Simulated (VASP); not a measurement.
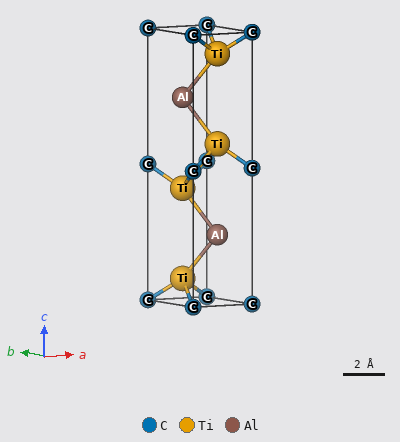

Fig. 1: The structure as given in the input (ball-and-stick view of the cell of the calculation, seen at an oblique angle).

**Core levels calculation, with input and output: Ti$_{2}$AlC (part 1 of 2)**

System: Ti$_{2}$AlC (P6₃/mmc, 8 atoms in the cell).
Method: Kohn-Sham DFT of a periodic cell, PBEsol, VASP PAW PBE potentials, recommended, no spin polarisation (VASP 6.6.1).

The structure derives from a Materials Project entry.

### OSZICAR
```
N       E                     dE             d eps       ncg     rms          rms(c)
DAV:   1     0.772368950761E+03    0.77237E+03   -0.30932E+04  3108   0.193E+03
DAV:   2     0.219140758275E+02   -0.75045E+03   -0.73428E+03  3118   0.586E+02
DAV:   3    -0.998900456811E+02   -0.12180E+03   -0.11868E+03  4875   0.193E+02
DAV:   4    -0.112024282880E+03   -0.12134E+02   -0.12054E+02  4344   0.597E+01
DAV:   5    -0.112916572262E+03   -0.89229E+00   -0.89152E+00  4907   0.150E+01    0.341E+01
DAV:   6    -0.897134635258E+02    0.23203E+02   -0.16975E+02  4177   0.826E+01    0.858E+00
DAV:   7    -0.901700275555E+02   -0.45656E+00   -0.20817E+01  4184   0.251E+01    0.634E+00
DAV:   8    -0.900812444418E+02    0.88783E-01   -0.45881E+00  4720   0.948E+00    0.506E+00
DAV:   9    -0.899335771126E+02    0.14767E+00   -0.14346E+00  4494   0.562E+00    0.162E+00
DAV:  10    -0.899367788422E+02   -0.32017E-02   -0.24137E-01  4476   0.264E+00    0.650E-01
DAV:  11    -0.899368950646E+02   -0.11622E-03   -0.36657E-02  4313   0.115E+00    0.403E-01
DAV:  12    -0.899375913372E+02   -0.69627E-03   -0.54617E-03  4531   0.550E-01    0.141E-01
DAV:  13    -0.899377367430E+02   -0.14541E-03   -0.82062E-04  4753   0.187E-01    0.310E-02
DAV:  14    -0.899377283203E+02    0.84227E-05   -0.96518E-05  4662   0.757E-02    0.165E-02
DAV:  15    -0.899377276040E+02    0.71632E-06   -0.27062E-05  4083   0.306E-02    0.305E-03
DAV:  16    -0.899377273548E+02    0.24926E-06   -0.32878E-06  3155   0.114E-02
   1 F= -.89937727E+02 E0= -.89937264E+02  d E =-.138914E-02
```

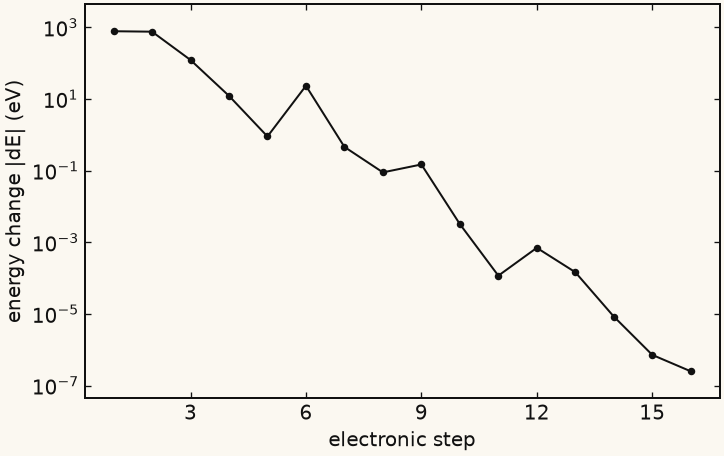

Fig. 2: Convergence of the self-consistent field: energy change |dE| against the electronic step. It takes 16 electronic steps. The density is held fixed in the first few steps, and dE rises again when its update begins.

### Parts of OUTCAR
```
EDIFF = 1E-6
   ENCUT = 520
   GGA = PS
   ISIF = 2
   ISMEAR = 1
   LASPH = T
   LREAL = F
   NELECT = 62.5
   NELM = 100
   PREC = Accurate

 ion  position               nearest neighbor table
   1  0.000  0.000  0.000-   3 2.11   5 2.11   5 2.11   3 2.11   5 2.11   3 2.11
   2  0.000  0.000  0.500-   4 2.11   6 2.11   4 2.11   6 2.11   4 2.11   6 2.11
   3  0.333  0.667  0.084-   1 2.11   1 2.11   1 2.11   8 2.88   8 2.88   8 2.88   5 2.90   5 2.90
                             5 2.90
   4  0.667  0.333  0.584-   2 2.11   2 2.11   2 2.11   7 2.88   7 2.88   7 2.88   6 2.90   6 2.90
                             6 2.90
   5  0.667  0.333  0.916-   1 2.11   1 2.11   1 2.11   7 2.88   7 2.88   7 2.88   3 2.90   3 2.90
                             3 2.90
   6  0.333  0.667  0.416-   2 2.11   2 2.11   2 2.11   8 2.88   8 2.88   8 2.88   4 2.90   4 2.90
                             4 2.90
   7  0.333  0.667  0.750-   4 2.88   5 2.88   4 2.88   5 2.88   4 2.88   5 2.88
   8  0.667  0.333  0.250-   3 2.88   6 2.88   3 2.88   6 2.88   3 2.88   6 2.88

  LATTYP: Found a hexagonal cell.
 ALAT       =     3.0574483750
 C/A-ratio  =     4.4762751522

  Lattice vectors:

 A1 = (   3.0574483750,   0.0000000000,   0.0000000000)
 A2 = (  -1.5287241880,   2.6478279640,   0.0000000000)
 A3 = (   0.0000000000,   0.0000000000,  13.6859801900)

Analysis of symmetry for initial positions (statically):
=====================================================================
 Subroutine PRICEL returns:
 Original cell was already a primitive cell.

 Routine SETGRP: Setting up the symmetry group for a
 hexagonal supercell.

 Subroutine GETGRP returns: Found 12 space group operations
 (whereof 12 operations were pure point group operations)
 out of a pool of 24 trial point group operations.

The static configuration has the point symmetry D_3d.

Analysis of symmetry for dynamics (positions and initial velocities):
=====================================================================
 Subroutine PRICEL returns:
 Original cell was already a primitive cell.

 Routine SETGRP: Setting up the symmetry group for a
 hexagonal supercell.

 Subroutine GETGRP returns: Found 12 space group operations
 (whereof 12 operations were pure point group operations)
 out of a pool of 24 trial point group operations.

The dynamic configuration has the point symmetry D_3d.

 Subroutine INISYM returns: Found 12 space group operations
 (whereof 12 operations are pure point group operations),
 and found     1 'primitive' translations

----------------------------------------------------------------------------------------

                                     Primitive cell

  volume of cell :     110.7962

  direct lattice vectors                    reciprocal lattice vectors
     3.057448375  0.000000000  0.000000000     0.327070118  0.188834021  0.000000000
    -1.528724188  2.647827964  0.000000000     0.000000000  0.377668041  0.000000000
     0.000000000  0.000000000 13.685980190     0.000000000  0.000000000  0.073067474

  length of vectors
     3.057448375  3.057448376 13.685980190     0.377668041  0.377668041  0.073067474

  position of ions in fractional coordinates (direct lattice)
     0.000000000  0.000000000  0.000000000
     0.000000000  0.000000000  0.500000000
     0.333333330  0.666666670  0.084013110
     0.666666670  0.333333330  0.584013110
     0.666666670  0.333333330  0.915986890
     0.333333330  0.666666670  0.415986890
     0.333333330  0.666666670  0.750000000
     0.666666670  0.333333330  0.250000000

  ion indices of the primitive-cell ions
   primitive index   ion index
                 1           1
                 2           2
                 3           3
                 4           4
                 5           5
                 6           6
                 7           7
                 8           8

----------------------------------------------------------------------------------------

 KPOINTS: k-points

Automatic generation of k-mesh.
 Grid dimensions read from file:
 generate k-points for:   11   11    3

 Generating k-lattice:

  Cartesian coordinates                     Fractional coordinates (reciprocal lattice)
     0.029733647  0.017166729  0.000000000     0.090909091  0.000000000  0.000000000
     0.000000000  0.034333458  0.000000000     0.000000000  0.090909091  0.000000000
     0.000000000  0.000000000  0.024355825     0.000000000  0.000000000  0.333333333

  Length of vectors
     0.034333458  0.034333458  0.024355825

  Shift w.r.t. Gamma in fractional coordinates (k-lattice)
     0.000000000  0.000000000  0.000000000

 Subroutine IBZKPT returns following result:
 ===========================================

 Found     42 irreducible k-points:

 Following reciprocal coordinates:
            Coordinates               Weight
  0.000000  0.000000  0.000000      1.000000
  0.090909  0.000000  0.000000      6.000000
  0.181818 -0.000000  0.000000      6.000000
  0.272727  0.000000  0.000000      6.000000
  0.363636  0.000000  0.000000      6.000000
  0.454545  0.000000  0.000000      6.000000
  0.090909  0.090909  0.000000      6.000000
  0.181818  0.090909  0.000000     12.000000
  0.272727  0.090909  0.000000     12.000000
  0.363636  0.090909  0.000000     12.000000
  0.454545  0.090909  0.000000      6.000000
  0.181818  0.181818  0.000000      6.000000
  0.272727  0.181818  0.000000     12.000000
  0.363636  0.181818  0.000000     12.000000
  0.272727  0.272727  0.000000      6.000000
  0.363636  0.272727  0.000000      6.000000
  0.000000  0.000000  0.333333      2.000000
  0.090909  0.000000  0.333333      6.000000
  0.000000  0.090909  0.333333      6.000000
  0.181818 -0.000000  0.333333      6.000000
  0.000000  0.181818  0.333333      6.000000
  0.272727  0.000000  0.333333      6.000000
  0.000000  0.272727  0.333333      6.000000
  0.363636  0.000000  0.333333      6.000000
 [... further k-points ...]
   k-points           NKPTS =     42   k-points in BZ     NKDIM =     42   number of bands    NBANDS=     37
   number of dos      NEDOS =    301   number of ions     NIONS =      8
   total plane-waves  NPLWV =  62208
   dimension x,y,z NGX =    24 NGY =   24 NGZ =  108
   dimension x,y,z NGXF=    48 NGYF=   48 NGZF=  216
   ions per type =               1   1   4   2
   NGX,Y,Z   is equivalent  to a cutoff of  13.05, 13.05, 13.12 a.u.
   NGXF,Y,Z  is equivalent  to a cutoff of  26.10, 26.10, 26.24 a.u.
 SYSTEM =  unknown system
   PREC   = accura    normal or accurate (medium, high low for compatibility)
   ISTART =      0    job   : 0-new  1-cont  2-samecut
   ICHARG =      2    charge: 1-file 2-atom 10-const
   ISPIN  =      1    spin polarized calculation?
   LNONCOLLINEAR =      F non collinear calculations
   LSORBIT =      F    spin-orbit coupling
   LASPH  =      T    aspherical Exc in radial PAW
   ENCUT  =  520.0 eV  38.22 Ry    6.18 a.u.   5.68  5.68 25.45*2*pi/ulx,y,z
   NELM   =    100;   NELMIN=  2; NELMDL= -5     # of ELM steps
   EDIFF  = 0.1E-05   stopping-criterion for ELM
   LREAL  =      F    real-space projection
   EDIFFG = 0.1E-04   stopping-criterion for IOM
   NSW    =      0    number of steps for IOM
   IBRION =     -1    ionic relax: 0-MD 1-quasi-New 2-CG
   NFREE  =      0    steps in history (QN), initial steepest desc. (CG)
   ISIF   =      2    stress and relaxation
   ISYM   =      2    0-nonsym 1-usesym 2-fastsym
   POTIM  = 0.5000    time-step for ionic-motion
   TEBEG  =    0.0;   TEEND  =   0.0 temperature during run
   PSTRESS=    0.0 pullay stress
   NELECT =      62.5000    total number of electrons
   NUPDOWN=      -1.0000    fix difference up-down
   EMIN   =  10.00;   EMAX   =-10.00  energy-range for DOS
   EFERMI =   0.00;   METHOD = LEGACY
   ISMEAR =     1;   SIGMA  =   0.10  broadening in eV -4-tet -1-fermi 0-gaus
   EFERMI_NEDOS =   21; number of points for ismear=-14 and -15
   IALGO  =     38    algorithm
   IMIX   =      4    mixing-type and parameters
     AMIX     =   0.40;   BMIX     =  1.00
     AMIX_MAG =   1.60;   BMIX_MAG =  1.00
  volume/ion in A,a.u.               =      13.85        93.46
  Fermi-wavevector in a.u.,A,eV,Ry     =   1.352674  2.556184 24.894957  1.829728
  Thomas-Fermi vector in A             =   2.479993
   LORBIT       =      0    0 simple, 1 ext, 2 COOP (PROOUT), +10 PAW based schemes
   GGA     = PS    functional components
   LHFCALC =     F    Hartree Fock is set to
   AEXX    =    0.0000 exact exchange contribution
   IVDW    =     0    specifies the selected vdW correction
   LEPSILON=     F    determine dielectric tensor
   LRPA    =     F    only Hartree local field effects (RPA)
 non-spin polarized calculation
 Methfessel and Paxton  Order N= 1 SIGMA  =   0.10
  energy-cutoff  :      520.00
  volume of cell :      110.80
 maximum number of plane-waves:      3000
 NGX is ok and might be reduce to    24
   NGX = 11   NGY = 11   NGZ = 51

 number of electron      62.4999989 magnetization

 Free energy of the ion-electron system (eV)
  ---------------------------------------------------
  ext. energy  EPLUGINS =         0.00000000
  ---------------------------------------------------
  free energy    TOTEN  =       -89.93772735 eV

  energy without entropy =      -89.93633822  energy(sigma->0) =      -89.93726431

 the core state eigenenergies are
   1-  1s   -281.4807
   2-  1s   -256.6788
   3-  1s  -4854.8238  2s   -523.4437  2p   -430.7337
   4-  1s  -4854.4928  2s   -523.1169  2p   -430.4065
   5-  1s  -4854.8238  2s   -523.4437  2p   -430.7337
   6-  1s  -4854.4928  2s   -523.1169  2p   -430.4065
   7-  1s  -1497.0998  2s    -94.4166  2p    -55.8722
   8-  1s  -1497.0998  2s    -94.4166  2p    -55.8722

 E-fermi :   8.0922     XC(G=0): -11.5337     alpha+bet :-16.5018

 val. band max:        8.0562286254   @ k =   0.0000   0.2727   0.3333
 cond. band min:       8.1090698625   @ k =   0.1818  -0.0000   0.0000
 fundamental gap:      0.0528412371
 Fermi energy:         8.0921859811
```

Cost: the VASP run behind this (8 atoms in its input) took 2.8 min of wall time on one MPI rank of Intel Xeon Platinum 8488C (Sapphire Rapids). Launch command: `mpirun -np 1 vasp_std > vasp.out`. The host was shared, so the time is rough.
